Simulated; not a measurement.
# Foreign atoms in HfO₂: formation energies and levels

Foreign atoms in HfO₂ (P2₁/c): Al on a Hf site (Al_Hf); Si on a Hf site (Si_Hf); Ta on a Hf site (Ta_Hf); W on a Hf site (W_Hf); La on a Hf site (La_Hf); Mg on a Hf site (Mg_Hf). All were run with r²SCAN. Each line is the lowest formation energy of one defect, its slope the charge, its dots the transition levels. Chemical potentials are those of the pure elements.

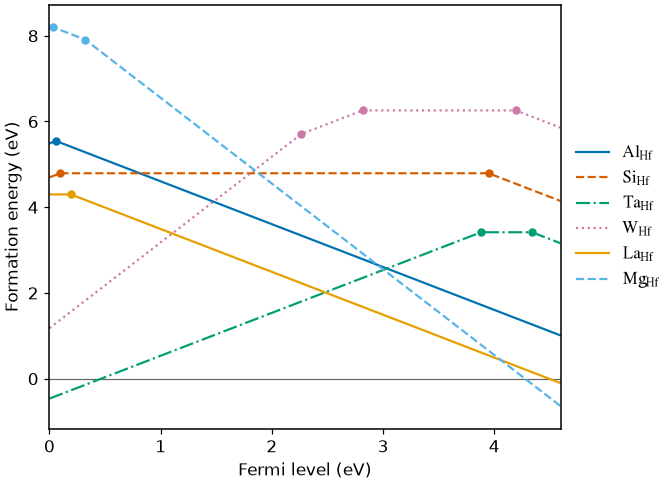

Mg_Hf and La_Hf are acceptors with their level in the gap; Mg_Hf has the shallowest, 0.03 eV above the valence edge. Ta_Hf and W_Hf can act either way, depending on the Fermi level.

| defect | charge states | transition levels above the valence edge (eV) |
| --- | --- | --- |
| Al_Hf | +1 to −1 | +1/−1 at 0.06 |
| Si_Hf | +1 to −1 | +1/0 at 0.10 and 0/−1 at 3.95 |
| Ta_Hf | +1 to −1 | +1/0 at 3.88 and 0/−1 at 4.34 |
| W_Hf | +2 to −1 | +2/+1 at 2.26, +1/0 at 2.82 and 0/−1 at 4.19 |
| La_Hf | 0 to −1 | 0/−1 at 0.19 |
| Mg_Hf | 0 to −2 | 0/−1 at 0.03 and −1/−2 at 0.32 |

Charged states carry finite-size corrections of up to 0.88 eV. Levels within about 0.2 eV of a band edge can't be told from shallow ones in a cell of 96 atoms. The gap is 4.60 eV in r²SCAN, as a rule still less than the measured one. Compounds of the foreign elements can set lower chemical potentials, which raises each defect's energy by an amount of its own and leaves its levels alone; so compare slopes and levels rather than heights.

Values given without a source come from calculations.

Measured cost of this study's runs, whether or not they are used above, on shared hosts:

| run | level | formula | atoms | charge | k-mesh | cutoff | hardware | runs | wall time |
| --- | --- | --- | --- | --- | --- | --- | --- | --- | --- |
| relaxation of atoms | r2SCAN | Hf31AlO64; Hf31SiO64; Hf31TaO64 | 96 | -1 to +1 | 1×1×1 | 500 eV | 1 × NVIDIA H100 80GB HBM3 with 5 threads of AMD EPYC 7R13 (Zen 3) | 5 | 18 to 32 s each |
| relaxation of atoms | r2SCAN, spin-polarised | Hf31AlO64; Hf31SiO64; Hf31TaO64 | 96 | -1 to +1 | 1×1×1 | 500 eV | 1 × NVIDIA H100 80GB HBM3 with 5 threads of AMD EPYC 7R13 (Zen 3) | 6 | 31 to 62 s each |
| relaxation of atoms | r2SCAN | HfO2 | 24 | 0 | 1×2×2 | 500 eV | 5 threads of AMD EPYC 7R13 (Zen 3) | 3 | 13 s each |
| SCF and bands | r2SCAN | HfO2 | 12 | 0 | 6×6×6 | 500 eV | 5 threads of AMD EPYC 7R13 (Zen 3) | 6 | 50 to 57 s each |
| SCF, from a saved state | r2SCAN | Hf31AlO64; Hf31SiO64; Hf31TaO64 | 96 | -1 to +1 | 2×2×2 | 500 eV | 1 × NVIDIA H100 80GB HBM3 with 5 threads of AMD EPYC 7R13 (Zen 3) | 7 | 8.5 to 19 s each |
| SCF, from a saved state | r2SCAN, spin-polarised | Hf31AlO64; Hf31TaO64 | 96 | 0 | 2×2×2 | 500 eV | 1 × NVIDIA H100 80GB HBM3 with 5 threads of AMD EPYC 7R13 (Zen 3) | 6 | 13 to 15 s each |
| SCF and fields at the nuclei, from a saved state | r2SCAN, spin-polarised | Hf31AlO64; Hf31SiO64; Hf31TaO64 | 96 | -1 to +1 | 2×2×2 | 500 eV | 1 × NVIDIA H100 80GB HBM3 with 5 threads of AMD EPYC 7R13 (Zen 3) | 6 | 42 to 48 s each |
| SCF | r2SCAN | HfO2 | 24 | 0 | 2×4×4 | 500 eV | 5 threads of AMD EPYC 7R13 (Zen 3) | 3 | 15 to 16 s each |
| place-levels (post-processing) | r2SCAN | Hf31AlO64; Hf31SiO64; Hf31TaO64 | 96 | 0 | – | – | 5 threads of AMD EPYC 7R13 (Zen 3) | 3 | 0.47 to 0.62 s each |
| cell relaxation | r2SCAN | HfO2 | 12 | 0 | 6×6×6 | 500 eV | 1 × NVIDIA GB200 (shared by up to 2 runs) with 32 threads of Arm Neoverse V2 | 2 | 7.5 to 7.6 s each |
| SCF | r2SCAN | HfO2 | 12 to 96 | 0 | 1×1×1 to 6×6×6 | 500 eV | 1 × NVIDIA GB200 (shared by up to 2 runs) with 32 threads of Arm Neoverse V2 | 6 | 1.8 to 3 s each |
| relaxation of atoms | r2SCAN | HfO2; Hf31WO64; Hf31MgO64 | 24 to 96 | -2 to +2 | 1×1×1 to 1×2×2 | 500 eV | 1 × NVIDIA GB200 (shared by up to 2 runs) with 32 threads of Arm Neoverse V2 | 10 | 2.1 to 19 s each |
| relaxation of atoms | r2SCAN, spin-polarised | Hf31WO64; Hf31MgO64 | 96 | -1 to +1 | 1×1×1 | 500 eV | 1 × NVIDIA GB200 (shared by up to 2 runs) with 32 threads of Arm Neoverse V2 | 8 | 15 to 66 s each |
| SCF and bands | r2SCAN | HfO2 | 12 | 0 | 6×6×6 | 500 eV | 1 × NVIDIA GB200 (shared by up to 2 runs) with 32 threads of Arm Neoverse V2 | 4 | 7.4 to 13 s each |
| SCF and fields at the nuclei, from a saved state | r2SCAN, spin-polarised | Hf31WO64; Hf31MgO64 | 96 | -1 to +1 | 2×2×2 | 500 eV | 1 × NVIDIA GB200 (shared by up to 2 runs) with 32 threads of Arm Neoverse V2 | 8 | 16 to 22 s each |
| SCF, from a saved state | r2SCAN | Hf31WO64; Hf31MgO64 | 96 | -2 to +2 | 2×2×2 | 500 eV | 1 × NVIDIA GB200 (shared by up to 2 runs) with 32 threads of Arm Neoverse V2 | 12 | 5.6 to 10 s each |
| place-levels (post-processing) | r2SCAN | Hf31WO64; Hf31MgO64 | 96 | 0 | – | – | 32 threads of Arm Neoverse V2 | 2 | 0.69 to 0.7 s each |
| relaxation of atoms | r2SCAN | LaHf31O64 | 96 | -1 to +1 | 1×1×1 | 500 eV | 1 × NVIDIA H100 80GB HBM3 with 10 threads of AMD EPYC 7R13 (Zen 3) | 2 | 13 to 19 s each |
| relaxation of atoms | r2SCAN, spin-polarised | LaHf31O64 | 96 | 0 to +1 | 1×1×1 | 500 eV | 1 × NVIDIA H100 80GB HBM3 with 10 threads of AMD EPYC 7R13 (Zen 3) | 2 | 36 to 37 s each |
| relaxation of atoms | r2SCAN | HfO2 | 24 | 0 | 1×2×2 | 500 eV | 10 threads of AMD EPYC 7R13 (Zen 3) | 1 | 7.3 s |
| SCF and bands | r2SCAN | HfO2 | 12 | 0 | 6×6×6 | 500 eV | 10 threads of AMD EPYC 7R13 (Zen 3) | 2 | 27 to 28 s each |
| SCF, from a saved state | r2SCAN | LaHf31O64 | 96 | -1 to +1 | 2×2×2 | 500 eV | 1 × NVIDIA H100 80GB HBM3 with 10 threads of AMD EPYC 7R13 (Zen 3) | 2 | 13 to 14 s each |
| SCF, from a saved state | r2SCAN, spin-polarised | LaHf31O64 | 96 | 0 | 2×2×2 | 500 eV | 1 × NVIDIA H100 80GB HBM3 with 10 threads of AMD EPYC 7R13 (Zen 3) | 3 | 12 to 14 s each |
| SCF and fields at the nuclei, from a saved state | r2SCAN, spin-polarised | LaHf31O64 | 96 | 0 to +1 | 2×2×2 | 500 eV | 1 × NVIDIA H100 80GB HBM3 with 10 threads of AMD EPYC 7R13 (Zen 3) | 2 | 28 s each |
| SCF | r2SCAN | HfO2 | 24 | 0 | 2×4×4 | 500 eV | 10 threads of AMD EPYC 7R13 (Zen 3) | 1 | 8.2 s |
| place-levels (post-processing) | r2SCAN | LaHf31O64 | 96 | 0 | – | – | 10 threads of AMD EPYC 7R13 (Zen 3) | 1 | 0.52 s |

Each time is that of one step. Some steps read the files of earlier runs, which need not all be listed here.
